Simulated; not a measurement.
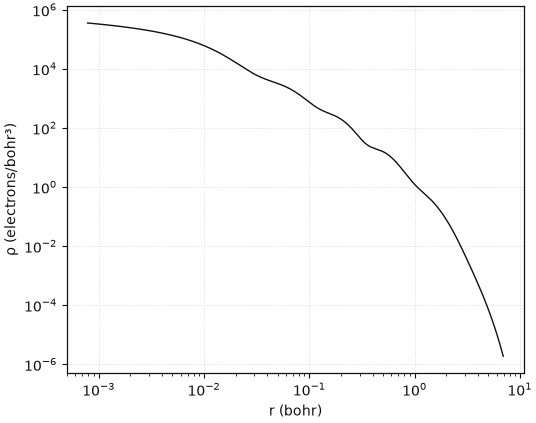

System: the Gd²⁺ ion, configuration [Xe] 4f7 5d1. Computed with the in-house radial solver: scalar-relativistic Kohn-Sham, PBEsol, spin-unpolarised, spherical densities, finite nucleus.

The plot shows the electron density ρ(r) on a logarithmic scale.

What does the plot show?

Answer. The density falls from 360000 electrons/bohr³ at the inner end (r = 0.00078 bohr) to 0.001 at r = 3.69 bohr, a common measure of the size of an atom or ion. The highest occupied orbital, 5d (⟨r⟩ = 2.35 bohr, −15.1 eV), is also the most diffuse and sets the fall-off far out: over the last part drawn ln ρ falls by 1.9 per bohr, against 2√(−2ε) = 2.1 for the pure exponential. The steps in the slope mark the shells; the radial density has its minima at 0.029, 0.12 and 0.37 bohr.

Time and hardware: the run behind this needed 0.13 s of wall time on one thread (processor not recorded).
